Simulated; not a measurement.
# B₂ (triplet): the correlation ladder at distance B1–B2 = 2.129 Å, cc-pVTZ

Aim: climb from Hartree-Fock through coupled cluster and multireference methods for B₂ (triplet) at one geometry and basis, and see what each rung misses.

The runs use an electronic-structure code, Gaussian basis; cc-pVTZ, core rule «outside noble gas», up to 2 orbitals frozen.

The runs, in order: UHF; CCSD(T) on ROHF; CCSD(T) on UHF; BCCD(T) on ROHF; CISD; CCSDT(Q) on ROHF; CCSDT(Q) on UHF; CASSCF and MRCISD+Q, 4 electrons in 4 orbitals; CASSCF and NEVPT2, 4 electrons in 4 orbitals; CASSCF and MRCISD+Q, 6 electrons in 8 orbitals; CASSCF and NEVPT2, 6 electrons in 8 orbitals.

13 further runs of the same task are left out: 10 that didn't finish, 3 set aside as unsound or not needed.

### Step 1. The system

The geometry derives from a PBE0/def2-TZVP stationary point (not a proven minimum). One bond is set to the value named and the two fragments are kept rigid.

2 atoms, charge 0, spin multiplicity 3.

Atoms are counted from 1 here; the program's logs count them from 0.

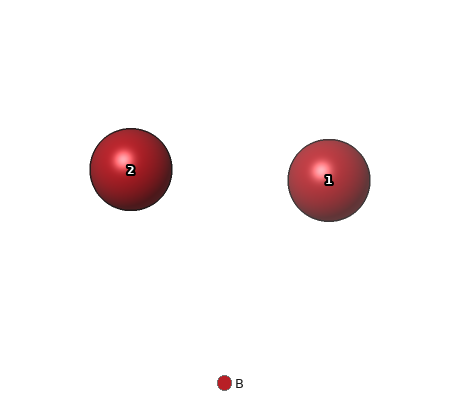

The geometry (boron red); atoms are numbered from 1 in the order of the file.

In the tables R marks a restricted open-shell determinant and U an unrestricted one; 'pair' is the active space of 4 electrons in 4 orbitals; 'valence' is the active space of 6 electrons in 8 orbitals; energies count from the table's Hartree-Fock row.

### Step 2. UHF

in.yaml

```yaml
crystal:
  periodic: [false, false, false]
  atoms:
    - {symbol: B, position_ang: [0.000000, 0.000000, 0.000000]}
    - {symbol: B, position_ang: [0.000000, 0.000000, 2.129000]}
basis:
  gaussian: {orbitals: cc-pVTZ}
magnetization: {spin_polarized: true, initial_magnetization: 2}
hamiltonian: {xc: hf}
output: {orbitals: {seedname: orbitals}}
```

Started as:

```console
$ dft run in.yaml --threads 1 --pin off --events-out ev --progress --plain --max-ram 2393MiB
```

What it wrote:

```text
Functional definition: HF
  name "HF"
  cite "Fock, Z. Phys. 61, 126 (1930) doi:10.1007/BF01340294"
  parent pbe
  exchange = exact_x
  correlation = 0
506 factors; their error is unknown
mean field evaluation 1: about -1335.4621 eV, gradient 5.3e0 eV
mean field evaluation 2: about -1335.8690 eV, gradient 2.4e0 eV
mean field evaluation 4: about -1335.9969 eV, gradient 2.9e-1 eV
mean field evaluation 8: about -1336.0000 eV, gradient 2.3e-2 eV
mean field evaluation 16: about -1336.0139 eV, gradient 3.3e-1 eV
mean field evaluation 32: about -1336.0259 eV, gradient 2.6e-1 eV
mean field evaluation 64: about -1331.0926 eV, gradient 1.2e1 eV
mean field evaluation 96: about -1336.0193 eV, gradient 8.0e-2 eV
mean field evaluation 128: about -1335.9541 eV, gradient 4.6e-1 eV
mean field evaluation 160: about -1336.0350 eV, gradient 3.5e-1 eV
mean field evaluation 192: about -1331.4702 eV, gradient 4.4e0 eV
mean field evaluation 224: about -1336.0156 eV, gradient 2.3e-2 eV
mean field evaluation 256: about -1334.9263 eV, gradient 9.1e-2 eV
mean field -1336.06329849 eV, -49.0994206032 hartree, gradient 2.5e-5 eV, S^2 2.323930; 5 other end points of the search recorded, 0 dependent functions left out
reference -1336.06329849 eV, -49.0994206032 hartree; 6, 4 occupied and 54, 56 virtual orbitals, 506 factors
Total energy: -1336.06329849 eV, -49.0994206032 hartree
```

Wall time 1.3 s (1 thread of Arm Neoverse V1, shared host).

From the report: ⟨S²⟩ of the determinant 2.324 (pure triplet: 2.00).

### Step 3. CCSD(T) on ROHF

in.yaml

```yaml
crystal:
  periodic: [false, false, false]
  atoms:
    - {symbol: B, position_ang: [0.000000, 0.000000, 0.000000]}
    - {symbol: B, position_ang: [0.000000, 0.000000, 2.129000]}
basis:
  gaussian: {orbitals: cc-pVTZ}
magnetization: {spin_polarized: false, initial_magnetization: 2}
correlation: {method: ccsd_t, electrons: outside_noble_gas}
output: {forces: true}
```

The command is unchanged.

What it wrote, shortened:

```text
Functional definition: HF
  name "HF"
  cite "Fock, Z. Phys. 61, 126 (1930) doi:10.1007/BF01340294"
  parent pbe
[...]
361 factors; integrals over basis functions are off by at most 6.0e-4 eV
[...]
mean field -1335.78898408 eV, -49.0893397347 hartree, gradient 2.0e-6 eV, S^2 2.000000; 23 other end points of the search recorded, 0 dependent functions left out
[...]
determinant -1335.78898408 eV, -49.0893397347 hartree, with singles and doubles -1340.31677346 eV, -49.2557329254 hartree
determinant -1335.77828353 eV, -49.0889464968 hartree, with singles and doubles -1340.36573820 eV, -49.2575323462 hartree
determinant -1335.05362729 eV, -49.0623158709 hartree, with singles and doubles -1339.80004156 eV, -49.2367433782 hartree
determinant -1334.83803913 eV, -49.0543931522 hartree, with singles and doubles -1339.83278138 eV, -49.2379465446 hartree
[...]
determinant -1334.83803913 eV, -49.0543931522 hartree, with singles and doubles -1339.69204899 eV, -49.2327747246 hartree
[...]
2 core orbitals not correlated: weight in the atoms' cores, before any rotation towards them, 1.000 or more for the frozen orbitals, at most 0.000 for the correlated occupied ones
reference -1335.77828353 eV, -49.0889464968 hartree; 4, 2 occupied and 54, 56 virtual orbitals, 361 factors
second order -3.41326297 eV of doubles, -0.10822021 eV of singles
cycle   1  -4.45662368 eV  change    1.4e-6 eV  update   3.1e-6
[...]
cycle   4  -4.45662245 eV  change   -3.8e-7 eV  update   6.6e-7
perturbative correction -0.26078734 eV, -0.0095837579 hartree
[...]
Total energy: -1340.49569332 eV, -49.2623081090 hartree
Atom 0 at     0.000000     0.000000     0.000000 Å, force     0.000000     0.000000     2.102436 eV/Å
Atom 1 at     0.000000     0.000000     2.129000 Å, force     0.000000     0.000000    -2.102436 eV/Å
Dipole moment:     0.000000    -0.000000     0.000000 e Å
```

Run time: 11 s. Hardware: 1 thread of Arm Neoverse V1, shared host.

From the report: correlation -4.7174 eV; T1 0.033; largest double amplitude 0.13.

### Step 4. CCSD(T) on UHF

Changes to in.yaml since step 3:

```diff
@@ -7,3 +7,3 @@
   gaussian: {orbitals: cc-pVTZ}
-magnetization: {spin_polarized: false, initial_magnetization: 2}
+magnetization: {spin_polarized: true, initial_magnetization: 2}
 correlation: {method: ccsd_t, electrons: outside_noble_gas}
```

Same command.

What it wrote, shortened:

```text
Functional definition: HF
  name "HF"
  cite "Fock, Z. Phys. 61, 126 (1930) doi:10.1007/BF01340294"
  parent pbe
[...]
361 factors; integrals over basis functions are off by at most 6.0e-4 eV
[...]
mean field -1336.06330531 eV, -49.0994208538 hartree, gradient 3.6e-6 eV, S^2 2.323933; 26 other end points of the search recorded, 0 dependent functions left out
determinant -1336.06330531 eV, -49.0994208538 hartree, with singles and doubles -1340.21436839 eV, -49.2519696084 hartree
determinant -1336.01582340 eV, -49.0976759260 hartree, with singles and doubles -1340.35491835 eV, -49.2571347241 hartree
determinant -1336.00993737 eV, -49.0974596185 hartree, with singles and doubles -1340.37583657 eV, -49.2579034547 hartree
determinant -1335.44470687 eV, -49.0766877805 hartree, with singles and doubles -1339.60200112 eV, -49.2294655262 hartree
[...]
determinant -1334.92650891 eV, -49.0576443568 hartree, with singles and doubles -1339.69864282 eV, -49.2330170434 hartree
2 core orbitals not correlated: weight in the atoms' cores, before any rotation towards them, 1.000 or more for the frozen orbitals, at most 0.000 for the correlated occupied ones
reference -1336.00993737 eV, -49.0974596185 hartree; 4, 2 occupied and 54, 56 virtual orbitals, 361 factors
second order -3.20748170 eV of doubles, -0.00000000 eV of singles
cycle   1  -4.24032481 eV  change   -1.5e-7 eV  update   3.2e-6
[...]
cycle   5  -4.24032416 eV  change   -5.7e-8 eV  update   6.7e-7
perturbative correction -0.24660854 eV, -0.0090626968 hartree
[...]
Total energy: -1340.49687008 eV, -49.2623513540 hartree
Atom 0 at     0.000000     0.000000     0.000000 Å, force    -0.000000     0.000000     2.098270 eV/Å
Atom 1 at     0.000000     0.000000     2.129000 Å, force     0.000000    -0.000000    -2.098270 eV/Å
Dipole moment:    -0.000000    -0.000001     0.000000 e Å
```

Wall time 12 s (1 thread of Arm Neoverse V1, shared host).

From the report: ⟨S²⟩ of the determinant 2.044 (pure triplet: 2.00); correlation -4.4869 eV; T1 0.030; largest double amplitude 0.13.

### Step 5. BCCD(T) on ROHF

in.yaml

```yaml
crystal:
  periodic: [false, false, false]
  atoms:
    - {symbol: B, position_ang: [0.000000, 0.000000, 0.000000]}
    - {symbol: B, position_ang: [0.000000, 0.000000, 2.129000]}
basis:
  gaussian: {orbitals: cc-pVTZ}
magnetization: {spin_polarized: false, initial_magnetization: 2}
correlation: {method: bccd_t, electrons: outside_noble_gas}
```

Same command.

What it wrote, shortened:

```text
Functional definition: HF
  name "HF"
  cite "Fock, Z. Phys. 61, 126 (1930) doi:10.1007/BF01340294"
  parent pbe
[...]
361 factors; integrals over basis functions are off by at most 6.0e-4 eV
[...]
mean field -1335.78898408 eV, -49.0893397347 hartree, gradient 2.0e-6 eV, S^2 2.000000; 23 other end points of the search recorded, 0 dependent functions left out
[...]
determinant -1335.78898408 eV, -49.0893397347 hartree, with singles and doubles -1340.31677346 eV, -49.2557329254 hartree
determinant -1335.77828353 eV, -49.0889464968 hartree, with singles and doubles -1340.36573820 eV, -49.2575323462 hartree
determinant -1335.05362729 eV, -49.0623158709 hartree, with singles and doubles -1339.80004156 eV, -49.2367433782 hartree
determinant -1334.83803913 eV, -49.0543931522 hartree, with singles and doubles -1339.83278138 eV, -49.2379465446 hartree
[...]
determinant -1332.43761994 eV, -48.9661793740 hartree, with singles and doubles -1337.21128611 eV, -49.1416083703 hartree
determinant -1335.78898408 eV, -49.0893397347 hartree, with singles and doubles -1340.20862729 eV, -49.2517586268 hartree
determinant -1335.77828353 eV, -49.0889464968 hartree, with singles and doubles -1340.23490859 eV, -49.2527244467 hartree
determinant -1334.83803913 eV, -49.0543931522 hartree, with singles and doubles -1339.69204899 eV, -49.2327747246 hartree
[...]
2 core orbitals not correlated: weight in the atoms' cores, before any rotation towards them, 1.000 or more for the frozen orbitals, at most 0.000 for the correlated occupied ones
reference -1335.77828353 eV, -49.0889464968 hartree; 4, 2 occupied and 54, 56 virtual orbitals, 361 factors
second order -3.41326297 eV of doubles, -0.10822021 eV of singles
cycle   1  -4.45404770 eV  change    2.6e-3 eV  update   7.2e-3
[...]
cycle   9  -4.44998884 eV  change    2.3e-6 eV  update   3.1e-6
perturbative correction -0.26529651 eV, -0.0097494670 hartree
Total energy: -1340.49356888 eV, -49.2622300373 hartree
```

It took 8.5 s on 1 thread of Arm Neoverse V1, shared host.

From the report: correlation -4.7153 eV; largest double amplitude 0.13.

### Step 6. CISD

Changes to in.yaml since step 5:

```diff
@@ -8,2 +8,2 @@
 magnetization: {spin_polarized: false, initial_magnetization: 2}
-correlation: {method: bccd_t, electrons: outside_noble_gas}
+correlation: {active_space: {ras: {orbitals: [2, 2, 54], electrons: 6, max_holes: 2, max_particles: 2}, fixed_orbitals: true}}
```

Same command.

What it wrote, shortened:

```text
Functional definition: HF
  name "HF"
  cite "Fock, Z. Phys. 61, 126 (1930) doi:10.1007/BF01340294"
  parent pbe
[...]
361 factors; integrals over basis functions are off by at most 6.0e-4 eV
[...]
mean field -1335.78898408 eV, -49.0893397347 hartree, gradient 2.0e-6 eV, S^2 2.000000; 21 other end points of the search recorded, 0 dependent functions left out
reference -1335.78898408 eV, -49.0893397347 hartree; 6, 4 occupied and 54, 56 virtual orbitals, 361 factors
state -1339.96956936 eV, -49.2429734100 hartree
Total energy: -1339.96956936 eV, -49.2429734100 hartree
```

Wall time 2.8 s (1 thread of Arm Neoverse V1, shared host).

From the report: 31,000 determinants.

### Step 7. CCSDT(Q) on ROHF

Changes to in.yaml since step 6:

```diff
@@ -8,2 +8,2 @@
 magnetization: {spin_polarized: false, initial_magnetization: 2}
-correlation: {active_space: {ras: {orbitals: [2, 2, 54], electrons: 6, max_holes: 2, max_particles: 2}, fixed_orbitals: true}}
+correlation: {method: ccsdt_q, electrons: outside_noble_gas}
```

The command is unchanged.

What it wrote, shortened:

```text
Functional definition: HF
  name "HF"
  cite "Fock, Z. Phys. 61, 126 (1930) doi:10.1007/BF01340294"
  parent pbe
[...]
709 factors; integrals over basis functions are off by at most 1.5e-7 eV
[...]
mean field -1335.78898651 eV, -49.0893398240 hartree, gradient 5.0e-6 eV, S^2 2.000000; 21 other end points of the search recorded, 0 dependent functions left out
[...]
determinant -1335.78898651 eV, -49.0893398240 hartree, with singles and doubles -1340.31679079 eV, -49.2557335623 hartree
determinant -1335.77828603 eV, -49.0889465886 hartree, with singles and doubles -1340.36575863 eV, -49.2575330972 hartree
determinant -1335.05363366 eV, -49.0623161051 hartree, with singles and doubles -1339.80005998 eV, -49.2367440551 hartree
determinant -1334.83804677 eV, -49.0543934330 hartree, with singles and doubles -1339.83279751 eV, -49.2379471373 hartree
[...]
determinant -1332.43761352 eV, -48.9661791382 hartree, with singles and doubles -1337.21130498 eV, -49.1416090635 hartree
determinant -1335.78898651 eV, -49.0893398240 hartree, with singles and doubles -1340.20863794 eV, -49.2517590183 hartree
determinant -1335.77828603 eV, -49.0889465886 hartree, with singles and doubles -1340.23491920 eV, -49.2527248366 hartree
determinant -1334.83804677 eV, -49.0543934330 hartree, with singles and doubles -1339.69205801 eV, -49.2327750560 hartree
2 core orbitals not correlated: weight in the atoms' cores, before any rotation towards them, 1.000 or more for the frozen orbitals, at most 0.000 for the correlated occupied ones
reference -1335.77828603 eV, -49.0889465886 hartree; 4, 2 occupied and 54, 56 virtual orbitals, 709 factors
second order -3.41328017 eV of doubles, -0.10822032 eV of singles
cycle   1  -4.06097070 eV  change   -5.4e-1 eV  update   1.0e-1
[...]
cycle  21  -4.77936219 eV  change   -1.5e-8 eV  update   1.3e-7
perturbative correction -0.01606199 eV, -0.0005902671 hartree
Total energy: -1340.57371021 eV, -49.2651751766 hartree
```

Wall time 40 s (1 thread of Arm Neoverse V1, shared host); peak memory 0.42 GiB.

From the report: correlation -4.7954 eV; T1 0.034; largest double amplitude 0.17.

[end of part 1 of 2]
